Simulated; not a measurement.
# Cost against accuracy in the optics of Cr2SBr2O (model structure), part 2 of 2

Aim: to see which settings the spectrum of Cr2SBr2O (model structure) depends on, and what each costs. The structure is a model built here, which may or may not match a known phase. It was built so: 1 of the 2 O atoms of the cell replaced by S in the Pmmn structure of CrBrO.

DFT, PBE, plane-wave PAW, default files, scalar-relativistic, independent-particle optical response without local fields.

So far, electronic dielectric constant ε∞, mean over x, y and z (by symmetry where fewer were run): step 3 (spectrum) 9.41.

In doubt: warnings of the run leave room for a lower electronic state (step 4), so energies may not be the lowest and differences between runs may mislead.

### 5. Line shape, Methfessel-Paxton

The broadening is typed; it stands in for lifetimes and for the finite mesh, and it sets peak heights.

input.yaml reads:

```yaml
crystal:
  lattice:
    - [3.4018604379, 0.0, 0.0]
    - [0.0, 4.4700611583, 0.0]
    - [0.0, 0.0, 9.0928469109]
  atoms:
    - { symbol: Br, position: [0.5, 0.0, 0.6914260444] }
    - { symbol: Br, position: [0.0, 0.5, 0.297837204] }
    - { symbol: Cr, position: [0.0, 0.0, 0.8936556533], spin: 3.0 }
    - { symbol: Cr, position: [0.5, 0.5, 0.0949057232], spin: 3.0 }
    - { symbol: S, position: [0.5, 0.0, 0.0639732306] }
    - { symbol: O, position: [0.0, 0.5, 0.9582021446] }
magnetization:
  spin_polarized: true
kpoints:
  mp_grid: { grid: [7, 5, 3] }
scf:
  occupations: { method: gaussian, width: 0.02 }
hamiltonian:
  xc: pbe
  pseudopotentials: { kind: paw }
output:
  optics:
    e_range: [0, 30]
    de: 0.05
    sigma: 0.1
    scheme: methfessel_paxton
    nscf_kmesh: { grid: [7, 6, 3] }
    bands: auto
```

Run with:

```console
$ dft run input.yaml --threads 2 --pin off --max-ram 5120MiB --backend cpu --events-out ev --progress --plain --runs-dir out
```

Numbers of over 12 decimals in the logs are rounded to 6 here.

What it wrote:

```text
[...]
Crystal: 6 atoms, lattice volume = 138.271 Å³
Basis set: ecut = 420 eV, 2699 PW (Γ)
Bands: 36, of which v1, the nominal top of the filled ones, is band 27 counted from 1 (26 counted from 0)
[...]
k-points: 24 of 105 (time reversal used)
[...]
SCF 1 converged in 27 iterations: F = -13794.363523 eV  dr2 = 6.07e-13
[...]
SCF converged after 27 iterations
Magnetization: 6.0000 μB (30.0000 up, 24.0000 down)
[...]
Free energy (F): -13794.363523 eV
[...]
Fermi energy:    4.958060 eV
[...]
(head of the table of spectra)
# eps_inf(xx yy zz) = 8.121517 13.690263 6.238867
# eps_inf_bands = all
# eps_inf_summed_bands(xx yy zz) = 8.104317 13.672948 6.221425
# eps_inf_completed(xx yy zz) = 8.121517 13.690263 6.238867
# k_sum = mesh_cells
# eps2_relative_error = 0.0006
# eps_inf_relative_error = 0.0037
# f_sum_n_eff(xx yy zz) = 38.401985 38.404217 38.395072 of n_electrons = 54.000000
# f_sum_n_eff_momentum_only(xx yy zz) = 33.714950 33.899749 33.681199
# n_bands = 137
# n_bands_set_by = photon_energy
# valid_up_to_ev = 42.549771
# evaluated_top_ev = 119.200000
# all_electron_strengths = true
# band_completion = completed
# lanczos_steps = 5
# wanted_up_to_ev = 31.277644
# change_inside_cells = 0.0002 (estimated)
```

The job ended after 15 min (2 threads of Arm Neoverse V2, shared host; peak memory 2.7 GiB; 21 min of CPU time).

Read-outs, printed or worked out from the files:

| Quantity | Value |
| --- | --- |
| absolute magnetization | 6.446 μB |
| site moments | 0.02246, -0.009896, 2.720, 2.437, -0.06552, -0.04742 μB |
| electronic dielectric constant ε∞, mean over x, y and z (by symmetry where fewer were run) | 9.350 |
| absorption onset, first axis (α over 10⁴ cm⁻¹, or the direct gap if that lies higher) | 0.8680 eV |
| main peak of Im epsilon, first axis | 4.005 eV |
| photocurrent from vertical transitions in a film 500 nm thick on a perfect mirror (two passes), AM1.5G, no front reflection, all carriers collected | 66.40 mA/cm² |
| least direct gap on the mesh | 0.4586 eV |
| spectra valid up to | 42.55 eV |
| program's estimate of the k-sum error in Im epsilon | 0.06 % |
| electrons in the f-sum | 38.40 |

The Im ε, E ∥ x has structure finer than the step of the table below, so its rows give means over 2 eV, whole bins alone (the curve runs from 0 to 30 eV). Peaks (eV: height): base run 2.5: 6.95, 4.0: 8.57, 10.6: 4.65; line shape, Methfessel-Paxton 2.5: 7.61, 3.5: 8.07, 4.0: 8.74, 10.6: 4.84.

The runs together, line E ∥ x. Im ε, E ∥ x against photon energy; means over each step:

```
photon energy (eV)  base run  line shape, Methfessel-Paxton
                 2      4.12                           4.15
                 4      6.73                           6.70
                 6      3.73                           3.73
                 8      2.15                           2.15
                10      3.58                           3.59
                12      2.90                           2.89
                14      1.72                           1.72
                16     0.990                          0.991
                18     0.602                          0.601
                20     0.417                          0.417
                22     0.291                          0.291
                24     0.246                          0.246
                26     0.212                          0.212
                28     0.182                          0.182
```

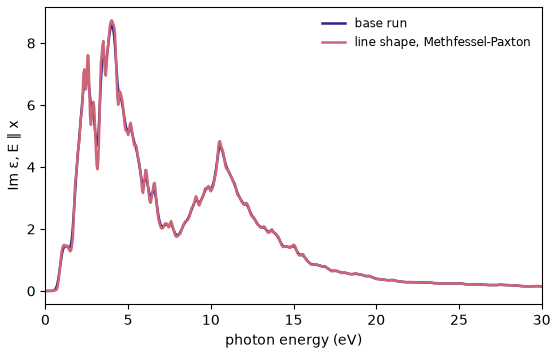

Im ε, E ∥ x against photon energy.

ε∞ goes from 9.41 to 9.35, the least direct gap stays at 0.459 eV, the onset goes from 0.863 to 0.868 eV and the main peak stays at 4.01 eV, at about the same cost.

### 6. Runs side by side

Times are for 2 threads of Arm Neoverse V2, shared host. Results by setting:

```csv
no.,run,least direct gap on the mesh (eV),"electronic dielectric constant ε∞, mean over x, y and z (by symmetry where fewer were run)","main peak of Im epsilon, first axis (eV)","absorption onset, first axis (α over 10⁴ cm⁻¹, or the direct gap if that lies higher) (eV)",time,memory (GiB)
1,spectrum,0.4586,9.415,4.012,0.8629,13 min,2.7
2,antiferromagnetic start,0.5852,8.667,3.590,0.8973,12 min,2.6
3,"line shape, Methfessel-Paxton",0.4586,9.350,4.005,0.8680,15 min,2.7
```

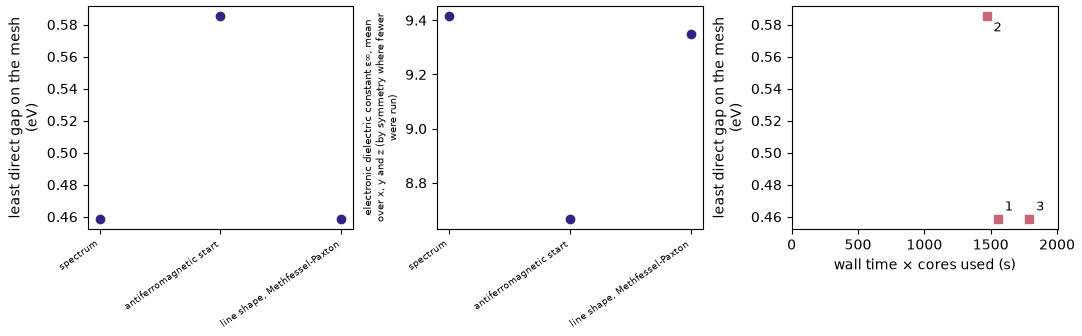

The series as plots; the last panel sets the first result against cost, with the runs numbered as in the table.

### 7. Results

```json
{
  "electronic dielectric constant ε∞, mean over x, y and z (by symmetry where fewer were run) (independent particles)": "9.41",
  "absorption onset, first axis (α over 10⁴ cm⁻¹, or the direct gap if that lies higher)": "0.863 eV",
  "main peak of Im epsilon, first axis": "4.01 eV",
  "centre of weight of the strongest loss peak in the window, first axis": "19.7 eV",
  "photocurrent from vertical transitions in a film 500 nm thick on a perfect mirror (two passes), AM1.5G, no front reflection, all carriers collected": "66.5 mA/cm²"
}
```

What this shows: ε∞ moves most in “antiferromagnetic start” (-8 %). It changes by under 1 % in “line shape, Methfessel-Paxton”. The absorption coefficient passes 10⁴ cm⁻¹ only at 0.86 eV, 0.40 eV above the least direct gap: the lowest transitions are weak or forbidden for this polarisation, or few states take part. Across the runs of step 6 the least direct gap on the mesh runs from 0.459 eV (spectrum) to 0.585 eV (antiferromagnetic start). Excitons and phonon-assisted transitions are missing, and so are local fields; PBE gaps are as a rule too small, which pulls the onset down and ε∞ up. In the base run ε includes the program's bounded estimate of what the bands above those summed add. Another magnetic start ended 12 meV an atom higher. The cell grew by 13 % in the relaxation, which can come from the guessed start or, where layers or molecules are weakly bound, from the missing dispersion term; a larger cell lowers ε.

[Logs are printed without paths, hosts, clocks, repeated set-up lines and the standing remarks that a program may print on its own settings, such as how far it seeks lower states.]

[Hosts, paths, dates, database ids (printed as entryN), source tags and the programs' standing remarks are cut or masked in the printed files.]
